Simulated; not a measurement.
The input:

```
crystal:
  lattice:
    - [0.0, 3.3411805355, 3.3411805355]
    - [3.3411805355, 0.0, 3.3411805355]
    - [3.3411805355, 3.3411805355, 0.0]
  atoms:
    - { symbol: Ti, position: [0.0, 0.0, 0.0] }
    - { symbol: Se, position: [0.25, 0.25, 0.25] }
    - { symbol: Se, position: [0.75, 0.75, 0.75] }
    - { symbol: Se, position: [0.5, 0.5, 0.5] }
basis:
  ecutwfc: 420
kpoints:
  mp_grid: { grid: [12, 12, 12] }
  band_path:
    path:
      - [[0.0, 0.0, 0.0], [0.5, 0.0, 0.5], [0.625, 0.25, 0.625]]
      - [[0.375, 0.375, 0.75], [0.0, 0.0, 0.0], [0.5, 0.5, 0.5], [0.5, 0.25, 0.75], [0.5, 0.0, 0.5]]
    npoints: 14
hamiltonian:
  xc: pbe
scf:
  occupations: { method: gaussian, width: 0.1 }
  n_extra_bands: 10
output:
  forces: true
  stress: true
  eigenvalues: true
  populations: true
  dos: { projected: true, de: 0.02, nscf_kmesh: { grid: [15, 15, 15] } }
  bader: true
  write_density: true
  write_potential: true
  elf: true
  volumetric_format: npy
```

Launched with:
```bash
dft run input.yaml --threads 1 --pin off --max-ram 2560MiB --backend cpu --events-out ev --progress --plain --runs-dir out
```

What will the band structure and density of states look like? The path is Γ–X–U|K–Γ–L–W–X.

A metal: bands cross the Fermi level along this path. Bands cross the Fermi level on every line of the path. At X the nearest levels lie 1.34 eV below and 0.40 eV above the Fermi level. The density of states at the Fermi level isn't well fixed here: it changes fast, and within 0.3 eV it runs from 1.5 to 3.4 per eV and cell.

The structure is an invented one, so it need not be a known or stable phase.

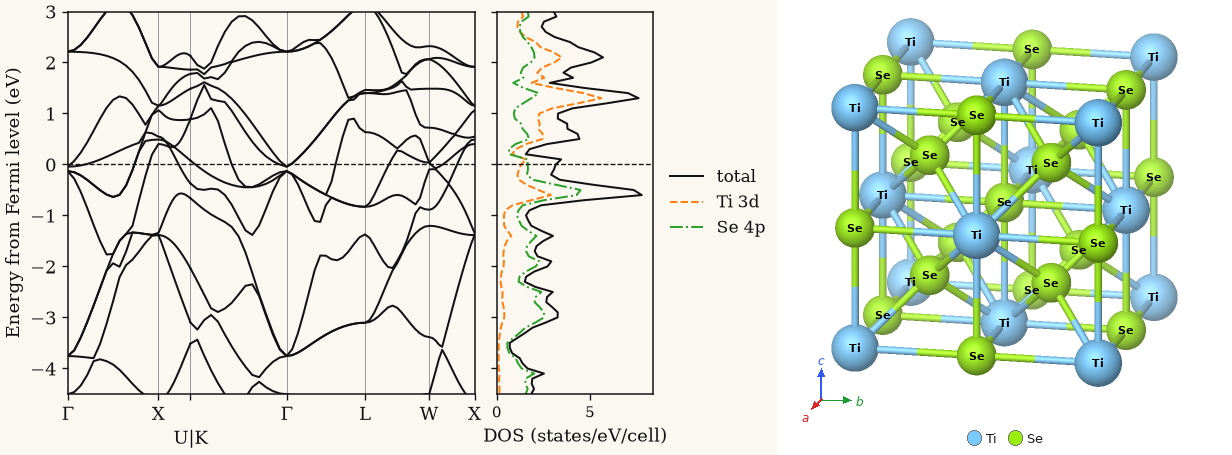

Band structure and density of states, beside the structure. Energies are counted from the Fermi level. The partial curves are projected on Löwdin-orthogonalised atomic shells.

Run time: the PBE single point behind this (4 atoms in its input) took 1.7 min on one thread of Intel Xeon at 2.5 GHz (Skylake/Cascade Lake), with a peak memory of 0.53 GiB. The host was shared with other jobs. The program was a development build.
